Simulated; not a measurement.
The system is CdF2, space group Fm-3m.

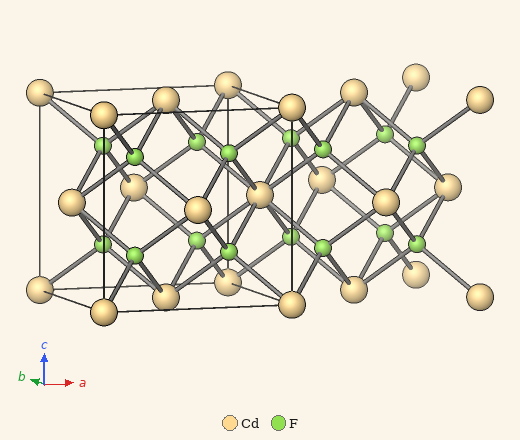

The structure (cadmium orange, fluorine green). 2×1×1 conventional cells are drawn. Some periodic images of atoms are drawn too.

It takes space group Fm-3m (No. 225, cubic). Conventional cell: a = 5.574 Å, b = 5.574 Å, c = 5.574 Å, α = 90.00°, β = 90.00°, γ = 90.00°. Cd has 8 F at 2.41 Å nearest. Nearest to F lie 4 Cd at 2.41 Å. Farther neighbours and most contacts between anions are not listed.

```xyz
3
Lattice="0.0000 2.7872 2.7872 2.7872 0.0000 2.7872 2.7872 2.7872 0.0000" Properties=species:S:1:pos:R:3 pbc="T T T"
Cd    0.0000    0.0000    0.0000
F     1.3936    1.3936    1.3936
F     4.1807    4.1807    4.1807
```

Computed with an electronic-structure code: DFT RPBE, scalar-relativistic, plane waves, PAW. Settings: cutoff 420 eV, 8×8×8 k-mesh, fixed occupations, 4×4×4 q-mesh.

Predict the ε₀ (ions relaxed, fixed cell).

Cubic symmetry reduces a second-rank tensor to one number. Polar modes add to the electronic screening, so the static value lies above ε∞ (2.81 on average), here by 8.89. The ε₀ (ions relaxed, fixed cell) is isotropic, 11.70.

ε₀ (ions relaxed, fixed cell):

```
11.70  0.00  0.00
 0.00 11.70  0.00
 0.00  0.00 11.70
```

Wall times in the study that this comes from, which may hold more runs than are used here (RPBE, CdF2, 3 atoms, cutoff 420 eV), all on 4 threads of Arm Neoverse V2, shared host:

| run | k-mesh | q-mesh | runs | wall time |
| --- | --- | --- | --- | --- |
| SCF | 6×6×6 | – | 1 | 0.37 s |
| cell relaxation | 6×6×6 | – | 1 | 1.5 s |
| cell relaxation | 8×8×8 | – | 2 | 1.3 to 1.4 s each |
| DFPT phonons | 8×8×8 | 4×4×4 | 1 | 2 min |

[Logs are printed without paths, hosts, clocks, repeated set-up lines and the standing remarks that a program may print on its own settings, such as how far it seeks lower states.]

[Hosts, paths, dates, database ids (printed as entryN), source tags and the programs' standing remarks are cut or masked in the printed files.]

[A step with changed settings may run another functional than the one named; its input shows which.]
